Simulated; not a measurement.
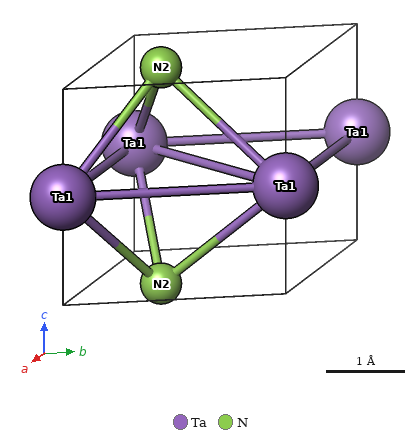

Fig. 1: The structure (ball-and-stick view of the cell of the calculation, seen slightly off an axis; atoms are numbered from 1 in the order of the input). Near neighbours in the crystal (not all of them lie inside the picture): Ta has 6 N at 2.22 Å and 8 Ta at 2.87 to 2.92 Å; N has 6 Ta at 2.22 Å.

# TaN: single-point calculation

- system: TaN (2 atoms in the cell)
- method: DFT, PBEsol, PAW with the program's default frozen-core files, scalar-relativistic; levels and slopes on a fine mesh, independent-particle optical spectra, no spin polarisation

The structure derives from an entry of the Crystallography Open Database. It belongs to a series of runs on one base structure; here: PAW files in place of LAPW. Figures and captions count atoms from 1; the log counts them from 0 in places.

## The input
```yaml
crystal:
  lattice:
    - [2.92385099573, 0.0, 0.0]
    - [-1.46192549787, 2.53212923918, 0.0]
    - [0.0, 0.0, 2.8709481926]
  atoms:
    - { symbol: Ta, position: [0.0, 0.0, 0.5] }
    - { symbol: "N", position: [0.666666666667, 0.333333333333, 0.0] }
kpoints:
  mp_grid: { grid: [12, 12, 12] }
scf:
  occupations: { method: fermi_dirac, width: 0.05 }
hamiltonian:
  xc: pbesol
  pseudopotentials: { kind: paw }
output:
  forces: true
  stress: true
  eigenvalues: true
  eigenstates:
    nscf_kmesh: { grid: [20, 20, 20] }
    de_dk: true
    e_range: [-14, 14]
  optics:
    e_range: [0, 25]
    de: 0.2
    sigma: 0.1
    bands: { spectra_wanted_up_to: 25 }
    nscf_kmesh: { grid: [20, 20, 20] }
    drude_damping: 0.2
checkpoint:
  write: ck
  write_wavefunctions: false
```

Run on 1 thread of Intel Xeon (Granite Rapids), 32 GiB of memory available, shared host.

Run as:
```bash
dft run input.yaml --threads 1 --pin off --max-ram 3072MiB --backend cpu --events-out ev --progress --plain --runs-dir out
```

## The program's output
```
Engine: dft, x86_64-unknown-linux-gnu
Pseudopotentials: kind: paw
Pseudopotential: Ta, paw, valence charge 13, recommended cutoff 420 eV (normal), Ta.paw
Pseudopotential: N, paw, valence charge 5, recommended cutoff 420 eV (normal), N.paw
Functional definition: PBEsol
  exchange = pbesol_x
  correlation = pbesol_c
Crystal: 2 atoms, lattice volume = 21.255 Å³
Basis set: ecut = 420 eV, 405 PW (Γ), exchange–correlation on 40×40×40 points (8 copies of the dense FFT grid, shifted against one another)
Bands: 13, of which v1, the nominal top of the filled ones, is band 9 counted from 1 (8 counted from 0)
Symmetry: 12 space group operations
Space group: P-6m2 (ITA 187), of the structure as read, at distance tolerance 2.8e-5 Å
k-points: 133 of 1728 (time reversal used)
Non-local potential: Ta, projectors of the file, l = 0: 3, l = 1: 2, l = 2: 2, l = 3: 1
Non-local potential: N, projectors of the file, l = 0: 2, l = 1: 2, l = 2: 1
PAW form: soft (Blöchl's): semilocal exchange-correlation on the pseudo side does not see the compensation charge
PAW frozen core: Ta, regenerated for the run's functional, and the local potential with it (the file was generated under x = pbe(κ = 0.804, μ = 0.2195149727645171), c = pbe(β = 0.06672455060314922))
PAW frozen core: N, regenerated for the run's functional, and the local potential with it (the file was generated under x = pbe(κ = 0.804, μ = 0.2195149727645171), c = pbe(β = 0.06672455060314922))
PAW one-centre angular grid: Ta, 590 points (default); XC on 64 Gauss nodes
PAW one-centre angular grid: N, 110 points (default); XC on 64 Gauss nodes
Initial density: superposition of atomic densities (neutral atoms: chi_scale 0, normalization atom), corrected by the library's trained network
Initial wavefunctions: pseudopotential atomic-orbital guess
Functional: x = pbesol(κ = 0.804, μ = 0.12345679012345678), c = pbesol(β = 0.046)
SCF iter   1: F=—  HF=-10187.657824 eV  |F-HF|=—  |Δ(HF+E_count)|=         —  Δρ=1.76e-2  dr2=6.26e-2  ethr=1.77e-3  ⟨swp⟩=6.1  Hψ=8927  notcnv=0
preconditioner: auto → none  [insulator: Δε(μ)=0.190 eV  Ē_g=11.094 eV  σ=0.050 eV  W_gap=0.74  n_scr=8 (ndim 8)  ℏωp=25.5 eV  f_vac=0.000  D(μ)=0.05/eV (n_scr^D=0)  ε∞_Penn≈6.3]
SCF iter   2: F=—  HF=-10187.645962 eV  |F-HF|=—  |Δ(HF+E_count)|=   1.19e-2  Δρ=5.86e-3  dr2=7.00e-3  ethr=3.48e-4  ⟨swp⟩=2.0  Hψ=3245  notcnv=0
SCF iter   3: F=—  HF=-10187.644716 eV  |F-HF|=—  |Δ(HF+E_count)|=   1.25e-3  Δρ=8.70e-4  dr2=7.36e-5  ethr=3.89e-5  ⟨swp⟩=2.2  Hψ=2305  notcnv=0
SCF iter   4: F=—  HF=-10187.644744 eV  |F-HF|=—  |Δ(HF+E_count)|=   2.76e-5  Δρ=1.38e-4  dr2=1.59e-6  ethr=4.09e-7  ⟨swp⟩=2.3  Hψ=2311  notcnv=0
SCF iter   5: F=—  HF=-10187.644744 eV  |F-HF|=—  |Δ(HF+E_count)|=   1.32e-7  Δρ=1.59e-5  dr2=1.55e-8  ethr=8.84e-9  ⟨swp⟩=2.7  Hψ=2691  notcnv=0
SCF iter   6: F=—  HF=-10187.644744 eV  |F-HF|=—  |Δ(HF+E_count)|=   1.19e-8  Δρ=1.46e-6  dr2=3.02e-10  ethr=8.61e-11  ⟨swp⟩=2.4  Hψ=2938  notcnv=0
SCF iter   7: F=-10187.644744 eV  HF=-10187.644744 eV  |F-HF|=1.82e-12  |Δ(HF+E_count)|=  9.09e-11  Δρ=2.65e-7  dr2=4.37e-12  ethr=1.00e-12  ⟨swp⟩=6.8  Hψ=7817  notcnv=0
SCF 1 converged in 7 iterations: F = -10187.644744 eV  dr2 = 4.37e-12
  greatest PAW one-centre occupation: 1.000 electrons in one spin orbital (limit 2), on the Ta atom at site 0 (counted from 0), in its partial waves of l = 0
```

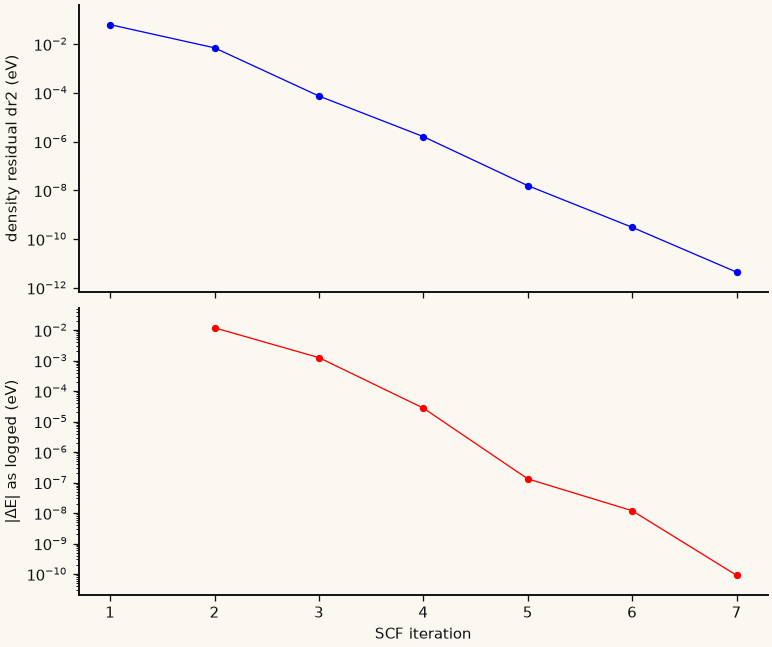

Fig. 2: Convergence of the self-consistent field: density residual dr2 and size of the energy change against the SCF iteration. The residual falls at every step.

```
NSCF: frozen V_eff on 484 k-points
Optics k sum: 0 of 484 k-points
Optics k sum: 25 of 484 k-points
Optics k sum: 49 of 484 k-points
Optics k sum: 73 of 484 k-points
Optics k sum: 97 of 484 k-points
Optics k sum: 121 of 484 k-points
Optics k sum: 146 of 484 k-points
Optics k sum: 170 of 484 k-points
Optics k sum: 194 of 484 k-points
Optics k sum: 218 of 484 k-points
Optics k sum: 242 of 484 k-points
Optics k sum: 267 of 484 k-points
Optics k sum: 291 of 484 k-points
Optics k sum: 315 of 484 k-points
Optics k sum: 339 of 484 k-points
Optics k sum: 363 of 484 k-points
Optics k sum: 388 of 484 k-points
Optics k sum: 412 of 484 k-points
Optics k sum: 436 of 484 k-points
Optics k sum: 460 of 484 k-points
Optics k sum: 484 of 484 k-points
Optics k sum: 0 of 484 k-points
Optics k sum: 25 of 484 k-points
Optics k sum: 49 of 484 k-points
Optics k sum: 73 of 484 k-points
Optics k sum: 97 of 484 k-points
Optics k sum: 121 of 484 k-points
Optics k sum: 146 of 484 k-points
Optics k sum: 170 of 484 k-points
Optics k sum: 194 of 484 k-points
Optics k sum: 218 of 484 k-points
Optics k sum: 242 of 484 k-points
Optics k sum: 267 of 484 k-points
Optics k sum: 291 of 484 k-points
Optics k sum: 315 of 484 k-points
Optics k sum: 339 of 484 k-points
Optics k sum: 363 of 484 k-points
Optics k sum: 388 of 484 k-points
Optics k sum: 412 of 484 k-points
Optics k sum: 436 of 484 k-points
Optics k sum: 460 of 484 k-points
Optics k sum: 484 of 484 k-points
Optics k sum: 0 of 484 k-points
Optics k sum: 25 of 484 k-points
Optics k sum: 49 of 484 k-points
Optics k sum: 73 of 484 k-points
Optics k sum: 97 of 484 k-points
Optics k sum: 121 of 484 k-points
Optics k sum: 146 of 484 k-points
Optics k sum: 170 of 484 k-points
Optics k sum: 194 of 484 k-points
Optics k sum: 218 of 484 k-points
Optics k sum: 242 of 484 k-points
Optics k sum: 267 of 484 k-points
Optics k sum: 291 of 484 k-points
Optics k sum: 315 of 484 k-points
Optics k sum: 339 of 484 k-points
Optics k sum: 363 of 484 k-points
Optics k sum: 388 of 484 k-points
Optics k sum: 412 of 484 k-points
Optics k sum: 436 of 484 k-points
Optics k sum: 460 of 484 k-points
Optics k sum: 484 of 484 k-points
Optics k sum: 0 of 484 k-points
Optics k sum: 25 of 484 k-points
Optics k sum: 49 of 484 k-points
Optics k sum: 73 of 484 k-points
Optics k sum: 97 of 484 k-points
Optics k sum: 121 of 484 k-points
Optics k sum: 146 of 484 k-points
Optics k sum: 170 of 484 k-points
Optics k sum: 194 of 484 k-points
Optics k sum: 218 of 484 k-points
Optics k sum: 242 of 484 k-points
Optics k sum: 267 of 484 k-points
Optics k sum: 291 of 484 k-points
Optics k sum: 315 of 484 k-points
Optics k sum: 339 of 484 k-points
Optics k sum: 363 of 484 k-points
Optics k sum: 388 of 484 k-points
Optics k sum: 412 of 484 k-points
Optics k sum: 436 of 484 k-points
Optics k sum: 460 of 484 k-points
Optics k sum: 484 of 484 k-points
NSCF: frozen V_eff on 484 k-points
output.optics: what the bands over the 29 summed would add to eps1, eps2 and the energy-loss function is held between a lower and an upper bound (5 Lanczos steps). eps1, eps2 and their loss function (loss_summed_bands) are given on every row as the summed bands alone make them. Along an axis, on a row where the two bounds hold the loss function to about 1 % of the greater of itself and 0.5 % of |1/eps|, its cell (loss_completed) is given, with the completed eps1 and eps2 that it is formed of (a cell that is left empty reads nan in the table and null in the record). The two bounds hold it so along every axis on all 125 rows up to 25.000 eV. The run works to bound the rows up to 25.000 eV and no higher ones: a peak of the loss function over that energy may be left empty with no warning. To have the run work for it, set output.optics.bands.spectra_wanted_up_to to a higher energy. perfect_screening_sum, loss_f_sum_n_eff and, beside carriers, perfect_screening_limit are those of loss_summed_bands: over the bounded function the two sums would run over rows that are not all bounded, and lack what the bands left out lay past the top of the energy grid. Bounded is said of the bands left out alone, which are those that the basis at basis.ecutwfc holds: it says nothing of that cutoff, of the k-point mesh, of what the sum inside its cells errs by (eps2_relative_error), of the factors of all_electron_strengths, nor of how far the SCF is converged. The bands left out are taken at the k-points, and what their mean over the points' cells stands off that by is in neither bound: the run's estimate of it, which the test of a row counts in, is 0.01 % of |eps| at the most among the values given; where the mean stood off by over 0.5 % the points' spread read 0.1 to 3 times that
SCF converged after 7 iterations
Free energy (F): -10187.644744 eV
Harris-Foulkes:  -10187.644744 eV  (|F-HF|=1.82e-12)
Internal energy: -10187.644253 eV  (E = F + TS)
E sigma→0 (E₀):  -10187.644498 eV
Entropy (-TS):   -0.000491 eV (-0.245 meV/atom)
Fermi energy:    20.425116 eV
--- Per-component energies (eV) ---
  E_band       = -49.156101
  E_kinetic    = 499.966813
  E_local      = -595.456977  (includes V_loc(G=0)·N_el)
  E_nonlocal   = 62.702331
  E_hartree    = 200.436406
  E_xc         = -278.242135
  E_vxc        = -282.107094  (∫ρ·V_xc dr)
  E_paw        = -8395.498203  (= ΣΔE_a)
  E_vpaw       = -135.134170  (= ΣTr[D̂ρ^β])
  E_aug_tail   = 0.000177  (compensation charges beyond the density's cutoff)
  E_ewald      = -1681.794411
  E_core_change = 0.241745  (= ΣΔE_core)
  E_smearing   = -0.000491  (= −TS)
  E_closure    = 0.000000  (closes the sum)
  Σ components = -10187.644744   (vs F -10187.644744, Δ=0.00e0)
--- Forces (eV/Å), atoms counted from 1 ---
  atom   1  Ta     0.00000000     0.00000000    -0.00000000
  atom   2  N      0.00000000     0.00000000     0.00000000
  max |Σ_I F_I| component: 2.59e-16 eV/Å
--- Stress (GPa, compression-positive) ---
       -0.000909       0.000000       0.000000
        0.000000      -0.000909      -0.000000
        0.000000      -0.000000      -0.000634
  P = ⅓ Tr σ = -0.0008 GPa (-0.008 kbar)
--- Band table (eV; the first three rows and the last of 133) ---
  k-point 0: bands = ["-47.9585", "-14.3081", "-14.0367", "-14.0367", "2.5686", "15.7614", "15.7614", "16.1021", "17.4467", "22.6947", "24.0344", "24.0344", "24.4542"]
  k-point 1: bands = ["-47.9549", "-14.3790", "-14.0311", "-14.0311", "2.7173", "15.5809", "15.8199", "15.8199", "17.8814", "22.9458", "23.1349", "23.1349", "25.0925"]
  k-point 2: bands = ["-47.9450", "-14.5684", "-14.0155", "-14.0155", "3.1361", "14.5303", "15.9817", "15.9817", "18.8050", "22.0650", "22.0650", "23.5869", "25.3786"]
  k-point 132: bands = ["-47.8145", "-14.9676", "-14.6902", "-14.6138", "4.6470", "12.0145", "13.7653", "16.4816", "20.0355", "24.9690", "25.5425", "27.2435", "28.0847"]
--- Fermi surface from the table of eigenstates, both spin states counted (twice the sheets' area in a run without spin) ---
  How far the three rows differ hints at the mesh's error and does not bound it.
  reading                E - E_F (eV)   area (Å⁻²)  resistivity times mean free path along x, y, z (Ω·m²), under one mean free path over the surface
  by tetrahedra               -0.0604        1.050  2.5971e-14  2.5971e-14  3.8365e-14
  by the states' slopes       -0.0427        2.117  1.1671e-14  1.1671e-14  2.7477e-14
  on every second point  not read: on its mesh, or on one of the eight of every second point, the electrons fill whole bands (an insulator's do; a metal wants a denser output.eigenstates.nscf_kmesh)
```

## Results in brief

| quantity | value |
| --- | --- |
| outcome | converged |
| space group (tolerance 0.01 Å) | P-6m2 (187) |
| electrons treated | 18 |
| free energy | −10187.6447 eV |
| Fermi energy | 20.425 eV |
| pressure | 0.00 GPa |
| largest force (length of the vector) | under 0.001 eV/Å |
| wall time | 11 min |
| peak memory | 1.3 GiB |

## Notes

Warnings of the run: the optical spectrum is taken on partly filled bands. Spin–orbit coupling is left out, which matters for Ta.
